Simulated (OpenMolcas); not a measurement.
## Single-point calculation, with input and output: AlH₃

System: AlH₃.
Method: PBE/pcseg-0, UKS (OpenMolcas 26.06).

A bond length was changed on purpose from its optimised value.

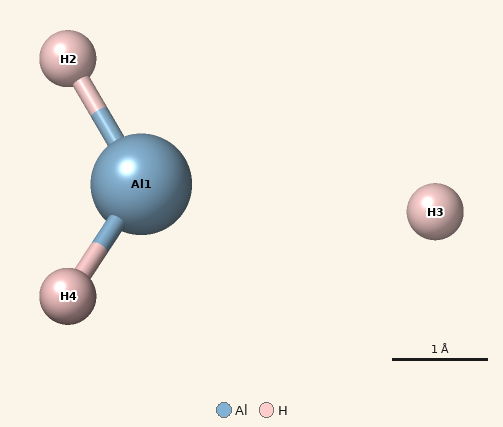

The input geometry (ball-and-stick view, seen at a tilt; atoms are numbered from 1 in the order of the input). Sticks mark near contacts. Bond lengths as drawn: Al–H 1.59 Å.

### Input file
```
* AlH3 Kohn-Sham DFT
>>> EXPORT MOLCAS_PRINT=2
&GATEWAY
BasLib
$CurrDir
Coord
4
angstrom
Al       1.368185       0.802391      -0.115299
H        1.987685       1.488091       1.173401
H       -1.340800      -0.832000       0.105100
H        2.103885       0.932891      -1.514099
Basis
pcseg-0
Group
NoSym
&SEWARD
GridInput
Grid=UltraFine
End of Grid
&SCF
UHF
KSDFT
PBE
Thresholds
1e-10 1e-07 1e-07 1e-05
Scramble
0.25
PrOrbitals
1 1
```

Run on 1 thread of AMD EPYC (Zen 5), 64 GiB of memory available, shared host.

Run as:
```bash
export MOLCAS_MEM=1860
pymolcas calc.input > calc.log
```

### Output
```
--- Start Module: gateway ---

                                              &GATEWAY

                       available to each process: 1.9 GB of memory, 1 thread

 Basis Set     1 Label: AL.PCSEG-0
 Basis set is read from library:.
 basistype.tbl is not found

 Basis Set     2 Label: H.PCSEG-0
 Basis set is read from library:.
 basistype.tbl is not found

++    Symmetry information:
      ---------------------

                    Character Table for C1

                             E
                    a        1  x, y, xy, Rz, z, xz, Ry, yz, Rx, I
--

++    Basis set information:
      ----------------------

      Basis set label: AL.PCSEG-0.........

      Electronic valence basis set:
      ------------------
      Associated Effective Charge  13.000000 au
      Associated Actual Charge     13.000000 au
      Nuclear Model: Point charge

      Shell  nPrim  nBasis  Cartesian Spherical Contaminant
         s       9       4        X
         p       6       3        X

      Basis set label: H.PCSEG-0.........

      Electronic valence basis set:
      ------------------
      Associated Effective Charge   1.000000 au
      Associated Actual Charge      1.000000 au
      Nuclear Model: Point charge

      Shell  nPrim  nBasis  Cartesian Spherical Contaminant
         s       3       2        X
--

++    Molecular structure info:
      -------------------------

                    ************************************************
                    **** Cartesian Coordinates / bohr, angstrom ****
                    ************************************************

     Center  Label                x              y              z                     x              y              z
        1      AL1              2.585495       1.516299      -0.217884              1.368185       0.802391      -0.115299
        2      H2               3.756180       2.812084       2.217407              1.987685       1.488091       1.173401
        3      H3              -2.533745      -1.572252       0.198610             -1.340800      -0.832000       0.105100
        4      H4               3.975766       1.762908      -2.861232              2.103885       0.932891      -1.514099

                    ***************************************
                    *    InterNuclear Distances / bohr    *
                    ***************************************

               1 AL1           2 H2            3 H3            4 H4
    1 AL1      0.000000
    2 H2       2.996698        0.000000
    3 H3       5.993266        7.928499        0.000000
    4 H4       2.996826        5.190526        7.928409        0.000000

                    *******************************************
                    *    InterNuclear Distances / angstrom    *
                    *******************************************

               1 AL1           2 H2            3 H3            4 H4
    1 AL1      0.000000
    2 H2       1.585784        0.000000
    3 H3       3.171500        4.195581        0.000000
    4 H4       1.585852        2.746708        4.195533        0.000000

                    **************************************
                    *    Valence Bond Angles / degree    *
                    **************************************
                          Atom centers                 Phi
                      2 H2       1 AL1      4 H4       120.00
--

            Nuclear Potential Energy             11.29004682 au

--- Stop Module: gateway /rc=_RC_ALL_IS_WELL_ ---

--- Start Module: seward ---

                                              &SEWARD

                       available to each process: 1.9 GB of memory, 1 thread

               SEWARD will generate:
                  Multipole Moment integrals up to order  2
                  Kinetic Energy integrals
                  Nuclear Attraction integrals (point charge)
                  One-Electron Hamiltonian integrals
                  Velocity integrals
                  Orbital angular momentum around (  2.4996   1.4644  -0.2109 )
                  Velocity quadrupole around (  2.4996   1.4644  -0.2109 )
                  Two-Electron Repulsion integrals

                   Integrals are discarded if absolute value <: 1.00E-14
                   Integral cutoff threshold is set to       <: 1.00E-16

            Nuclear Potential Energy             11.29004682 au

      Basis set specifications :
      Symmetry species         a
      Basis functions           19

--- Stop Module: seward /rc=_RC_ALL_IS_WELL_ ---

--- Start Module: scf ---

                                                &SCF

                       available to each process: 1.9 GB of memory, 1 thread

++    Input section:
      --------------

      Header of the integral files:

      Cartesian coordinates in angstrom:
      -----------------------------------------------------
      No.  Label        X            Y            Z
      -----------------------------------------------------
       1   AL1        1.36818500   0.80239100  -0.11529900
       2   H2         1.98768500   1.48809100   1.17340100
       3   H3        -1.34080000  -0.83200000   0.10510000
       4   H4         2.10388500   0.93289100  -1.51409900
      -----------------------------------------------------
      Nuclear repulsion energy =   11.29004682
--

++    Orbital specifications:
      -----------------------

      Symmetry species               1
                                     a
      Frozen orbitals                0
      Occupied orbitals alpha        8
      Occupied orbitals beta         8
      Secondary orbitals alpha      11
      Secondary orbitals beta       11
      Deleted orbitals               0
      Total number of orbitals      19
      Number of basis functions     19
--

      Molecular charge                           0.000

      Numerical integration parameters
      --------------------------------
      Radial quadrature type:                         MHL
      Size of radial grid:                            99
      Lebedev angular grid:                           41
      Angular grid pruned with the crowding factor:  1.00E+10
                                 and fading factor:  1.00E+01
      Screening threshold for integral computation:   1.00E-11
      Radial quadrature accuracy:                     1.00E-25
      Maximum batch size:                             128
      AO values are stored on disk
      The same grid will be used for all iterations.

      DFT functional specifications
      -----------------------------
      Using Libxc version: 6.2.2
      Please cite the following reference:
      S. Lehtola, C. Steigemann, M. J.T. Oliveira, and M. A.L. Marques.,  SoftwareX 7, 1–5 (2018) doi:10.1016/j.softx.2017.11.002

      * Perdew, Burke & Ernzerhof
        - J. P. Perdew, K. Burke, and M. Ernzerhof.,  Phys. Rev. Lett. 77, 3865 (1996) doi:10.1103/PhysRevLett.77.3865
        - J. P. Perdew, K. Burke, and M. Ernzerhof.,  Phys. Rev. Lett. 78, 1396 (1997) doi:10.1103/PhysRevLett.78.1396
      * Perdew, Burke & Ernzerhof
        - J. P. Perdew, K. Burke, and M. Ernzerhof.,  Phys. Rev. Lett. 77, 3865 (1996) doi:10.1103/PhysRevLett.77.3865
        - J. P. Perdew, K. Burke, and M. Ernzerhof.,  Phys. Rev. Lett. 78, 1396 (1997) doi:10.1103/PhysRevLett.78.1396

++    Optimization specifications:
      ----------------------------

      SCF Algorithm: Conventional USCF
      D(i)-D(i-1) density differences are used
      Number of density matrices in core                 5
      Maximum number of NDDO SCF iterations            400
      Maximum number of HF SCF iterations              400
      Threshold for SCF energy change             1.00E-10
      Threshold for density matrix                1.00E-07
      Threshold for Fock matrix                   1.00E-07
      Threshold for linear dependence             1.00E-09
      Threshold at which DIIS is turned on        1.50E-01
      Maximum depth in the DIIS procedure                5
      Maximum depth in the BFGS Hessian update          30
      Threshold at which QNR/C2DIIS is turned on  7.50E-02
      Threshold for Norm(delta) (QNR/C2DIIS)      1.00E-05
      All orbitals punched on: UHFORB
--

      Input vectors read from INPORB
      Orbital file label: *Guess orbitals
      Start orbitals are scrambled in order to introduce symmetry breaking

++ Convergence information
                               UHF PBE        iterations: Energy and convergence statistics

Iter     Tot. PBE        One-elec.       Two-elec.     Energy      Max Dij or  Max Fij      DNorm      TNorm      AccCon     Time
         Energy          Energy          Energy        Change      Delta Norm                                                in Sec.
   1  -243.367210350  -376.699346670   122.042089501   0.00E+00    6.95E-01*   2.14E-01*    5.40E+00   5.94E+01   None         0.
   2  -241.927263039  -379.591109584   126.373799726   1.44E+00*   6.45E-01*   3.84E-01*    1.39E+01   6.06E+01   EDIIS        0.
   3  -243.190630318  -384.972170760   130.491493623  -1.26E+00*   2.39E-01*   6.20E-02*    3.31E+00   6.15E+01   EDIIS        0.
   4  -243.538391099  -380.721774230   125.893336312  -3.48E-01*   6.25E-01*   4.70E-02*    1.40E+00   6.05E+01   EDIIS        0.
   5  -243.567398096  -377.998294899   123.140849984  -2.90E-02*   1.75E-01*   2.39E-02*    1.17E+00   5.97E+01   EDIIS        0.
   6  -243.630272095  -379.574393215   124.654074301  -6.29E-02*   2.31E-01*   1.30E-02*    5.02E-01   6.01E+01   EDIIS        0.
   7  -243.627516507  -378.782635439   123.865072113   2.76E-03*   2.86E-02*   7.42E-03*    3.66E-01   5.99E+01   EDIIS        0.
   8  -243.636452082  -379.311379816   124.384880915  -8.94E-03*   3.00E-02*   2.48E-03*    6.87E-02   6.01E+01   c2DIIS       0.
   9  -243.636509120  -379.198948040   124.272392102  -5.70E-05*   9.41E-02*   2.85E-03*    6.22E-02   6.00E+01   QNRc2DIIS    0.
  10  -243.636045618  -379.422291926   124.496199489   4.64E-04*   7.83E-02*   1.23E-02*    1.04E-01   6.01E+01   QNRc2DIIS    0.
  11  -243.636614202  -379.289603738   124.362942717  -5.69E-04*   5.12E-02*   2.54E-03*    8.22E-02   6.01E+01   QNRc2DIIS    0.
  12  -243.636751059  -379.231416560   124.304618681  -1.37E-04*   7.34E-02*   2.19E-03*    6.24E-02   6.00E+01   QNRc2DIIS    0.
  13  -243.636858807  -379.333410387   124.406504762  -1.08E-04*   3.08E-01*   5.66E-03*    8.01E-02   6.01E+01   QNRc2DIIS    0.
  14  -243.637385224  -379.444483872   124.517051829  -5.26E-04*   1.17E+00*   7.92E-03*    3.28E-01   6.01E+01   QNRc2DIIS    0.
  15  -243.626495817  -380.034292866   125.117750230   1.09E-02*   1.44E+00*   2.57E-02*    1.27E+00   6.02E+01   QNRc2DIIS    0.
  16  -243.637034394  -379.257384027   124.330302814  -1.05E-02*   8.82E-02*   2.52E-03*    1.54E+00   6.01E+01   QNRc2DIIS    0.
  17  -243.637274056  -379.320799542   124.393478667  -2.40E-04*   1.30E-01*   5.21E-03*    9.47E-02   6.01E+01   QNRc2DIIS    0.
  18  -243.636869517  -379.133791925   124.206875589   4.05E-04*   1.29E-01*   1.50E-02*    1.36E-01   6.00E+01   QNRc2DIIS    0.
  19  -243.637988157  -379.272057865   124.344022889  -1.12E-03*   1.41E-01*   5.13E-03*    1.39E-01   6.01E+01   QNRc2DIIS    0.
  20  -243.637751197  -379.478209112   124.550411096   2.37E-04*   9.81E-02*   1.29E-02*    1.55E-01   6.01E+01   QNRc2DIIS    0.
  21  -243.638600384  -379.385143739   124.456496537  -8.49E-04*   4.30E-01*   4.34E-03*    1.03E-01   6.01E+01   QNRc2DIIS    0.
  22  -243.638461021  -379.465429637   124.536921796   1.39E-04*   1.73E-01*   4.22E-03*    4.69E-01   6.01E+01   QNRc2DIIS    0.
  23  -243.638961015  -379.413356528   124.484348693  -5.00E-04*   3.30E-02*   6.78E-04*    1.92E-01   6.01E+01   QNRc2DIIS    0.
  24  -243.638978655  -379.407346321   124.478320848  -1.76E-05*   7.54E-03*   1.78E-04*    3.64E-02   6.01E+01   QNRc2DIIS    0.
  25  -243.638979712  -379.404141475   124.475114944  -1.06E-06*   2.27E-03*   5.95E-05*    8.26E-03   6.01E+01   QNRc2DIIS    0.
  26  -243.638979818  -379.403491092   124.474464456  -1.06E-07*   5.80E-05*   2.49E-05*    2.49E-03   6.01E+01   QNRc2DIIS    0.
  27  -243.638979817  -379.403502330   124.474475694   1.53E-09*   1.40E-03*   2.61E-05*    6.35E-05   6.01E+01   QNRc2DIIS    0.
  28  -243.638979835  -379.403199083   124.474172429  -1.89E-08*   1.25E-05*   8.47E-07*    1.54E-03   6.01E+01   QNRc2DIIS    0.
  29  -243.638979835  -379.403186810   124.474160156  -4.18E-12    3.67E-06    3.19E-07*    1.43E-05   6.01E+01   QNRc2DIIS    0.
  30  -243.638979835  -379.403182052   124.474155397  -7.96E-13    2.10E-07    1.34E-08     4.41E-06   6.01E+01   QNRc2DIIS    0.

       Convergence after  30 Iterations
--

 *****************************************************************************************************************************
 *                                             SCF/KS-DFT Program, Final results                                             *
 *                                                       Final Results                                                       *
 *****************************************************************************************************************************

::    Total KS-DFT energy                            -243.6389798354
      One-electron energy                            -379.4031820516
      Two-electron energy                             124.4741553973
      Nuclear repulsion energy                         11.2900468189
      Kinetic energy (interpolated)                   243.1821127739
      Virial theorem                                    1.0018787034
      Total spin, S(S+1)                                0.4380208932
      Total spin, S                                     0.3294702485
      Max non-diagonal density matrix element           0.0000001667
      Max non-diagonal Fock matrix element              0.0000000085

      All orbitals with orbital energies smaller than  E(LUMO)+0.5 are printed

++    Molecular orbitals:
      -------------------

      Title: UKS-DFT orbitals (alpha)

      Molecular orbitals for symmetry species 1: a

          Orbital            1         2         3         4         5         6         7         8         9        10
          Energy          -55.4087   -3.9314   -2.6039   -2.5962   -2.5949   -0.3873   -0.2930   -0.2323   -0.1249   -0.1070
          Occ. No.          1.0000    1.0000    1.0000    1.0000    1.0000    1.0000    1.0000    1.0000    0.0000    0.0000

          Orbital           11        12        13
          Energy            0.0312    0.0552    0.1039
          Occ. No.          0.0000    0.0000    0.0000

--

      All orbitals with orbital energies smaller than  E(LUMO)+0.5 are printed

++    Molecular orbitals:
      -------------------

      Title: UKS-DFT orbitals (beta)

      Molecular orbitals for symmetry species 1: a

          Orbital            1         2         3         4         5         6         7         8         9        10
          Energy          -55.4103   -3.9335   -2.6056   -2.6004   -2.5965   -0.3969   -0.2999   -0.1927   -0.1208   -0.1108
          Occ. No.          1.0000    1.0000    1.0000    1.0000    1.0000    1.0000    1.0000    1.0000    0.0000    0.0000

          Orbital           11        12        13
          Energy            0.0247    0.0352    0.0972
          Occ. No.          0.0000    0.0000    0.0000

--

++    Molecular charges:
      ------------------

      Mulliken charges per centre and basis function type
      ---------------------------------------------------

                            AL1                     H2                      H3                      H4
                     alpha        beta       alpha        beta       alpha        beta       alpha        beta
      1s           2.5601      2.7427      0.5810      0.6174      0.8943      0.2262      0.5810      0.6174
      2px          1.0727      1.3644      0.0000      0.0000      0.0000      0.0000      0.0000      0.0000
      2pz          1.2730      1.2876      0.0000      0.0000      0.0000      0.0000      0.0000      0.0000
      2py          1.0379      1.1443      0.0000      0.0000      0.0000      0.0000      0.0000      0.0000
      Total        5.9437      6.5390      0.5810      0.6174      0.8943      0.2262      0.5810      0.6174
      Total             12.4827                  1.1984                  1.1205                  1.1984

      Charge            0.5173                 -0.1984                 -0.1205                 -0.1984

      Total electronic charge=   16.000000

      Total            charge=   -0.000000
--

++    Molecular orbitals:
      -------------------

      Title: Natural orbitals

      Molecular orbitals for symmetry species 1: a

          Orbital            1         2         3         4         5         6         7         8         9        10
          Energy          -55.4094   -3.9198   -2.6047   -2.5933   -2.6044   -0.3980   -0.2988   -0.2007   -0.1264    0.1397
          Occ. No.          2.0000    2.0000    2.0000    2.0000    2.0000    2.0000    2.0000    1.7491    0.2509    0.0000

          Orbital           11        12        13        14        15        16        17        18        19
          Energy            0.3060    0.2635    0.0840    0.5953    0.2193    0.2997    0.4787    0.6047    0.5971
          Occ. No.          0.0000    0.0000    0.0000    0.0000    0.0000    0.0000    0.0000    0.0000    0.0000

--

++    Molecular properties:
      ---------------------

      Charge (e):
                      =   -0.0000
      Dipole Moment (debye):
      Origin of the operator (angstrom)=    1.3227    0.7749   -0.1116
                   X=  1.2772E+00               Y=  7.7156E-01               Z= -1.0395E-01           Total=  1.4958E+00
      Quadrupole Moment (debye*angstrom):
      Origin of the operator (angstrom)=    1.3227    0.7749   -0.1116
                  XX= -2.0966E+01              XY= -4.4378E+00              XZ=  8.7925E-01              YY= -1.6480E+01
                  YZ= -9.4002E-01              ZZ= -1.9869E+01
      In traceless form (debye*angstrom)
                  XX= -2.7924E+00              XY= -6.6567E+00              XZ=  1.3189E+00              YY=  3.9379E+00
                  YZ= -1.4100E+00              ZZ= -1.1455E+00
--

--- Stop Module: scf /rc=_RC_ALL_IS_WELL_ ---
--- Module scf spent 6 seconds ---

.##################.
.# Happy landing! #.
.##################.

    Timing: Wall=6.93 User=6.03 System=0.84
```

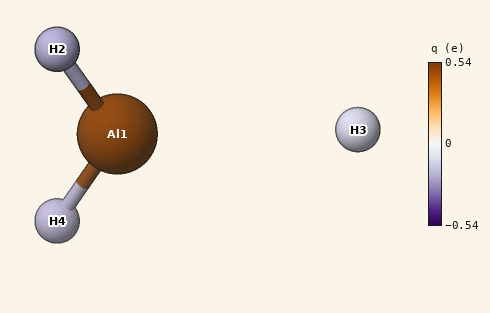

Mulliken charges, as the colour of each atom (ball-and-stick view, seen at a tilt; atoms are numbered from 1 in the order of the input). By element: Al +0.52 and H −0.20 to −0.12 e.

### Results in brief

| quantity | value |
| --- | --- |
| outcome | converged |
| total energy | −243.638980 hartree |
| basis functions | 19 |
| ⟨S²⟩ | 0.438 |
| HOMO | −5.24 eV |
| LUMO | −3.40 eV |
| dipole moment | 1.50 debye |
| wall time | 7.2 s |
| peak memory | 0.37 GiB |

The record of the run, not the program, notes: spin contamination. ⟨S²⟩ is 0.44 against 0.00 for a pure state: the solution is spin-contaminated.
